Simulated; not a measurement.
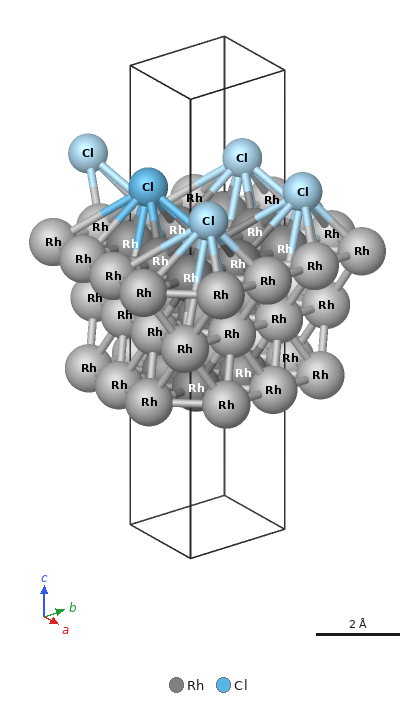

Figure 1. The input geometry (ball-and-stick view of the cell of the calculation, with the vacuum cut short, seen slightly off an axis; neighbours outside the cell are drawn fainter). An atom can appear more than once, as a periodic image.

## Single-point calculation of Rh12Cl

System: Rh12Cl (slab, 13 atoms in the cell).
Method: DFT, PBE, plane waves, PAW, PAW set soft_1, no spin polarisation.

The structure derives from an entry of the Crystallography Open Database. Some settings of this run were made unusual or wrong on purpose.

### Input file
```yaml
crystal:
  lattice:
    - [3.79161043, 0.0, 0.0]
    - [-1.89580521, 3.28363095, 0.0]
    - [0.0, 0.0, 13.85762835]
  atoms:
    - { symbol: Rh, position: [0.3333333333, 0.1666666667, 0.2020547766] }
    - { symbol: Rh, position: [0.3333333333, 0.6666666667, 0.2020547766] }
    - { symbol: Rh, position: [0.8333333333, 0.1666666667, 0.2020547766] }
    - { symbol: Rh, position: [0.8333333333, 0.6666666667, 0.2020547766] }
    - { symbol: Rh, position: [0.1666666667, 0.3333333333, 0.3106031937] }
    - { symbol: Rh, position: [0.1666666667, 0.8333333334, 0.3106031937] }
    - { symbol: Rh, position: [0.6666666667, 0.3333333333, 0.3106031937] }
    - { symbol: Rh, position: [0.6666666667, 0.8333333333, 0.3106031937] }
    - { symbol: Rh, position: [0.0, 0.0, 0.4190925172] }
    - { symbol: Rh, position: [0.0, 0.5, 0.4190925172] }
    - { symbol: Rh, position: [0.5, 0.0, 0.4190925172] }
    - { symbol: Rh, position: [0.5, 0.5, 0.4190925172] }
    - { symbol: Cl, position: [0.1666666667, 0.0833333334, 0.5281893029] }
basis:
  ecutwfc: 420
kpoints:
  mp_grid: { grid: [6, 6, 1] }
hamiltonian:
  xc: pbe
  pseudopotentials: { kind: paw, paw: { folder: soft_1 } }
scf:
  occupations: { method: gaussian, width: 0.1 }
  max_iter: 100
output:
  forces: true
  eigenvalues: true
efield:
  axis: 3
  dipole_correction: true
  ramp_width: 0.04
```

Run on 4 threads of Arm Neoverse N1, 98 GiB of memory available, shared host.

Run as:
```bash
dft run input.yaml --threads 4 --pin off --max-ram 12288MiB --backend cpu --events-out ev --progress --plain --runs-dir out
```

### The program's output
```
Engine: dft, aarch64-unknown-linux-gnu
Pseudopotentials: kind: paw
Pseudopotential: Rh, paw, valence charge 17, recommended cutoff 420 eV (normal), [file]
Pseudopotential: Cl, paw, valence charge 7, recommended cutoff 420 eV (normal), [file]
Functional definition: PBE
  parameter kappa = 0.804
  parameter beta = 0.06672455060314922
  exchange = pbe_x(kappa = kappa, mu = beta*pi^2/3)
  correlation = pbe_c(beta = beta)
Crystal: 13 atoms, lattice volume = 172.531 Å³
Basis set: ecut = 420 eV, 3383 PW (Γ), exchange–correlation on 54×54×192 points (8 copies of the dense FFT grid, shifted against one another)
Bands: 127, of which v1, the nominal top of the filled ones, is band 106 counted from 1 (105 counted from 0)
Symmetry: 2 space group operations
Space group: Cm (ITA 8), of the structure as read, at distance tolerance 5.6e-5 Å
k-points: 13 of 36 (time reversal used)
Non-local potential: Rh, projectors of the file, l = 0: 3, l = 1: 2, l = 2: 2, l = 3: 1
Non-local potential: Cl, projectors of the file, l = 0: 2, l = 1: 2, l = 2: 1
PAW form: soft (Blöchl's): semilocal exchange-correlation on the pseudo side does not see the compensation charge
PAW one-centre angular grid: Rh, 590 points (default); XC on 64 Gauss nodes
PAW one-centre angular grid: Cl, 110 points (default); XC on 64 Gauss nodes
Initial density: superposition of atomic densities (neutral atoms: chi_scale 0, normalization atom)
Initial wavefunctions: pseudopotential atomic-orbital guess
Functional: x = pbe(κ = 0.804, μ = 0.2195149727645171), c = pbe(β = 0.06672455060314922)
SCF iter   1: F=—  HF=-77526.769276 eV  |F-HF|=—  |Δ(HF+E_count)|=         —  Δρ=1.44e-1  dr2=9.74e1  ethr=3.10e-3  p=-0.003 e·Å  D=-2.83e-3 V/Å  ΔV_dip=0.04 eV  dr2_dipole=3.30e0  V_vac-E_F(+/−)=8.80/8.76 eV  ⟨swp⟩=18.5  Hψ=16107  notcnv=0  defer=87
efield: sawtooth ramp at fractional position 0.8451 (placed from the atoms, in the widest stretch of the axis that holds none; the zero of the levels goes with the place), width 0.0400; the density the first Hamiltonian is built on has a dipole p = -0.003 e·Å; the dipole correction subtracts the counter field D = -2.83e-3 V/Å, which shifts the + side's vacuum level by +0.04 eV against the − side's; the planar-averaged density in the ramp window peaks in size at 9.6e-4 e/Å³
preconditioner: auto → LDOS  [insulator: Δε(μ)=0.193 eV  Ē_g=17.462 eV  σ=0.100 eV  W_gap=0.62  n_scr=66 (ndim 8)  ℏωp=30.3 eV  f_vac=0.491  D(μ)=4.25/eV (n_scr^D=26)  ε∞_Penn≈4.0  β→1.0]
SCF iter   2: F=—  HF=-77538.506159 eV  |F-HF|=—  |Δ(HF+E_count)|=    1.17e1  Δρ=1.25e-1  dr2=7.77e1  ethr=3.10e-3  p=-0.280 e·Å  D=-2.94e-1 V/Å  ΔV_dip=4.08 eV  dr2_dipole=1.34e1  V_vac-E_F(+/−)=4.13/0.05 eV  ⟨swp⟩=7.9  Hψ=7886  notcnv=0  defer=178
SCF iter   3: F=—  HF=-77527.426338 eV  |F-HF|=—  |Δ(HF+E_count)|=    1.11e1  Δρ=3.65e-2  dr2=1.22e1  ethr=3.10e-3  p=-0.093 e·Å  D=-9.80e-2 V/Å  ΔV_dip=1.36 eV  dr2_dipole=8.40e-1  V_vac-E_F(+/−)=5.98/4.70 eV  ⟨swp⟩=8.0  Hψ=7204  notcnv=0  defer=175
SCF iter   4: F=—  HF=-77526.141368 eV  |F-HF|=—  |Δ(HF+E_count)|=    1.28e0  Δρ=1.11e-2  dr2=4.68e-1  ethr=3.10e-3  p=0.114 e·Å  D=1.19e-1 V/Å  ΔV_dip=-1.65 eV  dr2_dipole=2.38e-1  V_vac-E_F(+/−)=3.36/5.03 eV  ⟨swp⟩=5.9  Hψ=3588  notcnv=0  defer=169
SCF iter   5: F=—  HF=-77526.066217 eV  |F-HF|=—  |Δ(HF+E_count)|=   7.52e-2  Δρ=3.15e-3  dr2=2.67e-2  ethr=2.22e-4  p=0.055 e·Å  D=5.79e-2 V/Å  ΔV_dip=-0.80 eV  dr2_dipole=9.73e-4  V_vac-E_F(+/−)=3.50/4.31 eV  ⟨swp⟩=4.9  Hψ=4697  notcnv=0  defer=168
SCF iter   6: F=—  HF=-77526.062558 eV  |F-HF|=—  |Δ(HF+E_count)|=   3.66e-3  Δρ=1.68e-3  dr2=7.53e-3  ethr=1.27e-5  p=0.041 e·Å  D=4.31e-2 V/Å  ΔV_dip=-0.60 eV  dr2_dipole=1.42e-5  V_vac-E_F(+/−)=3.39/3.99 eV  ⟨swp⟩=4.8  Hψ=4928  notcnv=0  defer=168
SCF iter   7: F=—  HF=-77526.061230 eV  |F-HF|=—  |Δ(HF+E_count)|=   1.33e-3  Δρ=6.39e-4  dr2=1.12e-3  ethr=3.57e-6  p=0.035 e·Å  D=3.71e-2 V/Å  ΔV_dip=-0.51 eV  dr2_dipole=9.75e-5  V_vac-E_F(+/−)=3.35/3.86 eV  ⟨swp⟩=4.3  Hψ=4291  notcnv=0  defer=168
SCF iter   8: F=—  HF=-77526.061149 eV  |F-HF|=—  |Δ(HF+E_count)|=   8.07e-5  Δρ=2.31e-4  dr2=1.91e-4  ethr=5.30e-7  p=0.035 e·Å  D=3.65e-2 V/Å  ΔV_dip=-0.51 eV  dr2_dipole=3.87e-6  V_vac-E_F(+/−)=3.34/3.84 eV  ⟨swp⟩=3.4  Hψ=3533  notcnv=0  defer=168
SCF iter   9: F=—  HF=-77526.061143 eV  |F-HF|=—  |Δ(HF+E_count)|=   6.35e-6  Δρ=9.96e-5  dr2=2.59e-5  ethr=9.08e-8  p=0.034 e·Å  D=3.58e-2 V/Å  ΔV_dip=-0.50 eV  dr2_dipole=1.39e-6  V_vac-E_F(+/−)=3.33/3.83 eV  ⟨swp⟩=3.6  Hψ=4091  notcnv=0  defer=168
SCF iter  10: F=—  HF=-77526.061170 eV  |F-HF|=—  |Δ(HF+E_count)|=   2.73e-5  Δρ=4.61e-5  dr2=2.96e-6  ethr=1.23e-8  p=0.034 e·Å  D=3.55e-2 V/Å  ΔV_dip=-0.49 eV  dr2_dipole=6.56e-8  V_vac-E_F(+/−)=3.33/3.82 eV  ⟨swp⟩=3.8  Hψ=3887  notcnv=0  defer=168
SCF iter  11: F=—  HF=-77526.061169 eV  |F-HF|=—  |Δ(HF+E_count)|=   4.42e-7  Δρ=1.49e-5  dr2=5.97e-7  ethr=1.40e-9  p=0.034 e·Å  D=3.55e-2 V/Å  ΔV_dip=-0.49 eV  dr2_dipole=4.01e-8  V_vac-E_F(+/−)=3.33/3.82 eV  ⟨swp⟩=5.0  Hψ=4667  notcnv=0  defer=168
SCF iter  12: F=—  HF=-77526.061170 eV  |F-HF|=—  |Δ(HF+E_count)|=   5.06e-9  Δρ=7.36e-6  dr2=1.06e-7  ethr=2.83e-10  p=0.034 e·Å  D=3.55e-2 V/Å  ΔV_dip=-0.49 eV  dr2_dipole=8.75e-11  V_vac-E_F(+/−)=3.33/3.82 eV  ⟨swp⟩=4.9  Hψ=4601  notcnv=0  defer=168
SCF iter  13: F=-77526.061170 eV  HF=-77526.061170 eV  |F-HF|=8.88e-9  |Δ(HF+E_count)|=   2.14e-8  Δρ=2.82e-6  dr2=1.92e-8  ethr=4.74e-11  p=0.034 e·Å  D=3.55e-2 V/Å  ΔV_dip=-0.49 eV  dr2_dipole=1.04e-10  V_vac-E_F(+/−)=3.33/3.83 eV  ⟨swp⟩=29.2  Hψ=15258  notcnv=0
WARN: efield: at this solve's end the planar-averaged density reaches 5.69e-4 e/Å³ inside the ramp window [0.7730, 0.9573] (bound 1e-5 e/Å³), and -2.63e-4 e/Å³ on another of its planes; the window's nearer edge stands 3.39 Å from this solve's nearest atom along the axis. Its work functions, free energy, forces, stress, dipole, levels and responses can be off, and this figure does not tell by how much. The cell may have no vacuum along `efield.axis`. A short vacuum, a low `basis.ecutwfc` or `basis.ecutrho_ratio` and negative occupations (`scf.occupations.method`) can put density there. See the manual's quickstart, § The vacuum guard
SCF 1 converged in 13 iterations: F = -77526.061170 eV  dr2 = 1.92e-8
  greatest PAW one-centre occupation: 1.025 electrons in one spin orbital (limit 2), on the Rh atom at site 8 (counted from 0), in its partial waves of l = 2
```

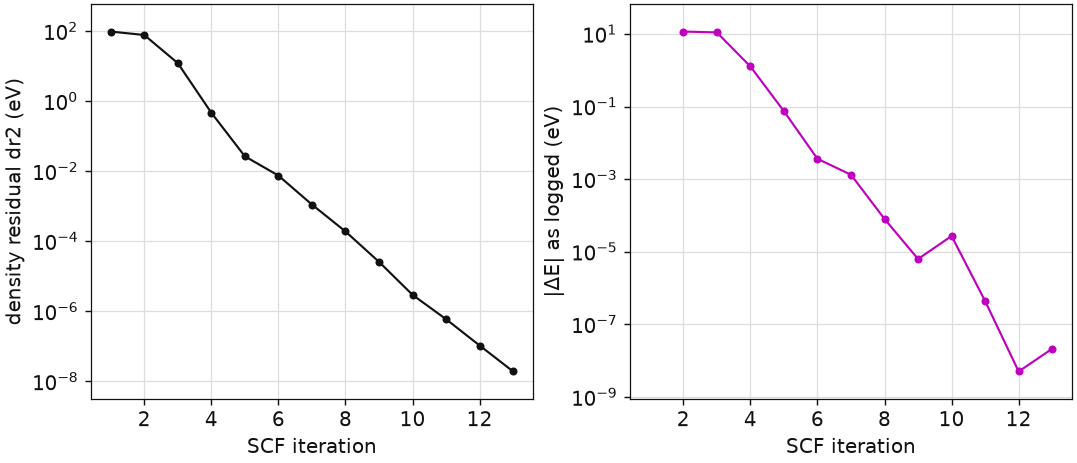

Figure 2. Convergence of the self-consistent field: density residual dr2 and size of the energy change against the SCF iteration. The residual falls at every step.

```
SCF converged after 13 iterations
Free energy (F): -77526.061170 eV
Harris-Foulkes:  -77526.061170 eV  (|F-HF|=8.88e-9)
Internal energy: -77526.029139 eV  (E = F + TS)
E sigma→0 (E₀):  -77526.045154 eV
Entropy (-TS):   -0.032031 eV (-2.464 meV/atom)
Fermi energy:    23.815781 eV
Dipole field:    D = 0.035467 V/Å  (p = 0.033817 e·Å, saw-weighted, corrected)
Work function:   Φ+ = 3.3348 eV   Φ− = 3.8249 eV (in doubt: plateau slope 2.9e-2 eV/Å)
Levels:          The Fermi level and band energies are counted from a zero that moves with the ramp; work functions are not
Vacuum region:   at the solve's end the planar-averaged density reaches 5.69e-4 e/Å³ inside the ramp window [0.7730, 0.9573] (bound 1e-5 e/Å³), and -2.63e-4 e/Å³ on another of its planes
--- Per-component energies (eV) ---
  E_band       = -2219.494811
  E_kinetic    = 7843.260865
  E_local      = -328251.311785  (includes V_loc(G=0)·N_el)
  E_nonlocal   = 4140.995736
  E_hartree    = 160766.045168
  E_xc         = -2754.774794
  E_vxc        = -3460.174349  (∫ρ·V_xc dr)
  E_paw        = -44259.761149  (= ΣΔE_a)
  E_vpaw       = -4029.231134  (= ΣTr[D̂ρ^β])
  E_aug_tail   = 0.000239  (compensation charges beyond the density's cutoff)
  E_efield     = 0.000600  (sawtooth field / dipole correction)
  E_vefield    = 4.908449  (∫n·V_field dr)
  E_ewald      = 124989.515982
  E_smearing   = -0.032031  (= −TS)
  E_closure    = -0.000000  (closes the sum)
  Σ components = -77526.061170   (vs F -77526.061170, Δ=0.00e0)
--- Forces (eV/Å), atoms counted from 1 ---
  atom   1  Rh     0.01966165     0.01135166   -69.05775563
  atom   2  Rh    -0.34186931    -0.19737834   -70.31591759
  atom   3  Rh     0.27028843    -0.11892371   -69.07443953
  atom   4  Rh     0.03215326     0.29353850   -69.07443953
  atom   5  Rh     0.12362817     0.39348201    -1.85459290
  atom   6  Rh     0.40257951    -0.08967587    -1.85459290
  atom   7  Rh    -0.19049990    -0.10998517    -2.05908970
  atom   8  Rh    -0.23174209    -0.13379636    -0.65678510
  atom   9  Rh   -12.69301716    -7.32831686    31.16558954
  atom  10  Rh    -0.98486205    -0.56861037    68.06997128
  atom  11  Rh     4.28325873    -0.83350534    65.10281929
  atom  12  Rh     1.41979257     4.12616354    65.10281929
  atom  13  Cl     7.89063046     4.55565761    54.50622442
  max |Σ_I F_I| component: 1.89e-4 eV/Å
--- Band table (eV; the first three rows and the last of 13) ---
  k-point 0: bands = ["-67.0955", "-63.9184", "-62.6823", "-62.6667", "-62.6634", "-62.2665", "-60.8720", "-60.2787", "-60.1232", "-59.8482", "-59.8426", "-59.8041", "-39.0346", "-38.9743", "-38.9537", "-37.4390", "-37.1653", "-37.1473", "-37.0304", "-35.7141", "-35.6289", "-35.4966", "-31.1908", "-30.4382", "-30.4228", "-30.2799", "-30.0882", "-30.0786", "-30.0657", "-29.4907", "-28.8942", "-28.7587", "-27.4454", "-27.4174", "-27.2356", "-26.8889", "-26.8816", "-26.8204", "-26.4823", "-26.4228", "-26.3438", "-26.3412", "-26.2819", "-25.7365", "-24.7101", "-24.6986", "-24.1724", "-24.1664", "-1.3155", "-1.3067", "-1.2744", "0.0952", "1.1773", "1.2269", "2.5339", "3.3327", "3.3377", "3.4443", "3.5731", "4.9433", "5.0293", "5.2077", "7.3890", "7.4849", "8.2998", "8.5894", "8.6489", "8.6564", "8.9267", "9.1009", "9.1755", "10.2536", "10.3671", "10.4507", "10.4640", "10.5900", "10.6027", "12.1082", "12.1290", "14.3359", "14.9612", "15.7227", "16.4548", "18.0463", "18.1262", "18.3829", "18.4827", "18.7711", "18.7865", "19.1292", "19.4172", "20.6931", "21.1033", "21.1076", "21.4454", "21.8872", "22.3826", "23.2543", "24.3648", "24.8715", "25.0306", "25.0993", "25.2149", "25.3317", "25.7852", "25.8029", "26.2546", "26.4405", "26.4780", "26.4961", "27.2395", "27.9973", "28.3879", "28.4226", "28.6392", "28.8767", "29.1434", "29.1611", "29.1882", "29.2559", "29.4996", "30.5799", "31.0497", "31.4179", "32.3070", "33.4022", "34.2091"]
  k-point 1: bands = ["-66.8848", "-63.7406", "-63.1263", "-62.6994", "-62.6870", "-62.1116", "-60.9332", "-60.4145", "-60.1498", "-59.9618", "-59.8196", "-59.7896", "-38.6898", "-38.6226", "-38.3227", "-37.1946", "-36.9131", "-36.8180", "-36.6516", "-35.3654", "-35.2094", "-34.8537", "-31.5603", "-31.0763", "-31.0289", "-30.6799", "-30.4383", "-30.3801", "-29.9123", "-29.1938", "-28.5165", "-28.3861", "-28.0360", "-27.8899", "-27.6738", "-27.2603", "-27.1280", "-26.9248", "-26.8364", "-26.6915", "-26.4325", "-26.3496", "-26.2004", "-26.1704", "-25.2232", "-24.9000", "-24.8525", "-24.3299", "-0.9131", "-0.1455", "-0.0634", "0.3719", "1.5660", "1.6896", "2.7813", "3.7464", "4.1882", "4.4560", "4.5485", "5.3292", "5.7598", "5.9907", "7.2172", "7.7088", "7.9688", "8.4359", "8.7728", "9.1627", "9.2728", "9.4290", "9.5660", "10.1419", "10.5194", "10.5751", "10.7411", "10.7958", "11.0916", "11.9381", "12.9299", "14.2183", "15.1301", "15.2770", "15.9989", "16.9692", "17.3616", "17.7419", "18.0342", "18.2787", "18.4018", "18.7113", "19.1814", "19.7207", "20.2714", "21.2848", "21.4424", "21.6300", "22.2386", "22.8481", "23.4553", "23.7248", "23.9224", "24.1106", "24.2388", "24.2934", "24.5803", "25.0124", "25.3422", "25.8217", "26.2314", "26.6233", "26.7267", "27.1706", "27.2221", "27.3905", "27.5680", "27.6476", "28.2467", "28.6945", "29.3968", "29.6744", "30.7177", "31.1247", "31.5294", "32.0274", "32.5230", "32.8327", "34.0081"]
  k-point 2: bands = ["-66.2724", "-64.1897", "-63.2061", "-62.7438", "-62.7235", "-61.7451", "-61.3406", "-60.6252", "-60.3128", "-60.1307", "-59.7864", "-59.7445", "-37.7762", "-37.6932", "-36.6560", "-36.4974", "-36.3216", "-36.1914", "-35.7825", "-34.5996", "-34.3866", "-32.9874", "-32.7413", "-32.6313", "-31.7364", "-31.3708", "-30.6400", "-30.6110", "-29.8203", "-29.4210", "-29.1428", "-29.0354", "-28.8083", "-28.7239", "-28.2697", "-27.9887", "-27.8611", "-27.6659", "-27.3840", "-27.0838", "-26.7984", "-26.5577", "-26.3825", "-26.2309", "-25.8585", "-25.4021", "-25.3849", "-24.7484", "0.1602", "0.7512", "2.2335", "2.6701", "3.0767", "3.3730", "3.6948", "4.1068", "4.9963", "5.6670", "5.8171", "6.1291", "6.9377", "7.2408", "7.4492", "7.7211", "8.3930", "8.5976", "9.1847", "9.7213", "10.3813", "10.5709", "10.8852", "11.0331", "11.3222", "11.3785", "11.5390", "11.5709", "12.1197", "12.6245", "13.8130", "14.1428", "14.7641", "15.0804", "15.2463", "15.9219", "16.0729", "16.4329", "17.0080", "17.3911", "17.5126", "17.8095", "17.8580", "18.5659", "18.8260", "19.4353", "19.9506", "20.0142", "20.2247", "20.3994", "20.7974", "21.0769", "21.3542", "21.5011", "21.7207", "22.1906", "22.5368", "22.6771", "23.8854", "24.3129", "25.0877", "25.5928", "25.9137", "26.3673", "26.5174", "26.8261", "26.9678", "27.6826", "28.2785", "29.0244", "29.3034", "30.0279", "31.3469", "31.9022", "32.1996", "32.8604", "33.0145", "33.2681", "33.6137"]
  k-point 12: bands = ["-65.3556", "-65.2903", "-62.8471", "-62.7539", "-62.4880", "-62.1891", "-61.1356", "-60.9233", "-60.3280", "-60.2522", "-59.7550", "-59.7509", "-36.9199", "-36.8524", "-36.1278", "-36.1187", "-35.9289", "-35.7793", "-34.1764", "-33.8579", "-33.8554", "-33.7439", "-33.6971", "-33.6821", "-31.1970", "-30.6030", "-30.3976", "-30.3949", "-30.1775", "-30.0844", "-29.9634", "-29.9331", "-29.5995", "-29.5547", "-28.7584", "-28.6876", "-28.6670", "-28.2406", "-27.5205", "-27.3727", "-26.6024", "-26.4859", "-26.1826", "-26.0429", "-25.7832", "-25.7379", "-25.3155", "-25.2753", "0.8381", "1.9933", "2.3026", "3.5248", "3.5550", "3.9811", "4.4936", "4.9027", "5.4661", "6.6909", "6.7879", "7.1423", "7.2869", "7.3228", "7.5286", "7.5481", "7.8284", "9.7641", "9.9829", "10.7199", "10.9107", "11.0741", "11.1361", "11.8205", "12.0302", "12.0343", "12.0720", "12.2853", "13.2091", "13.6879", "13.7420", "14.0250", "14.8035", "14.8959", "15.0397", "15.5805", "15.7563", "16.1156", "16.7008", "16.9081", "17.1351", "17.3282", "17.6464", "17.7002", "17.9266", "17.9659", "18.0688", "18.3504", "18.5111", "18.6061", "19.0680", "19.2289", "19.2612", "19.6079", "20.9829", "21.4396", "21.6963", "22.0718", "22.1839", "23.0308", "24.1700", "25.4643", "25.4753", "26.2261", "26.3649", "26.8610", "27.3742", "27.7265", "28.2710", "29.2820", "29.7164", "30.3444", "31.1306", "31.9699", "32.8431", "32.9760", "33.3128", "33.3948", "33.5796"]
```

### Outcome

```json
{"quantity": "outcome", "value": "converged"}
{"quantity": "electrons treated", "value": "211"}
{"quantity": "free energy", "value": "−77526.0612 eV"}
{"quantity": "Fermi energy", "value": "23.816 eV"}
{"quantity": "gap on the k-point mesh", "value": "none (metallic)"}
{"quantity": "largest force (length of the vector)", "value": "70.317 eV/Å"}
{"quantity": "wall time", "value": "33 s (CPU time 2.1 min)"}
{"quantity": "peak memory", "value": "0.76 GiB"}
```

The input was spoiled on purpose: a lattice far too small (`crystal.lattice`). The atoms are squeezed together and the pressure is enormous. The run converged all the same; its numbers are those of the faulty input and shouldn't be used. The program warns: the density in the vacuum is higher than it should be, so vacuum levels may be off.
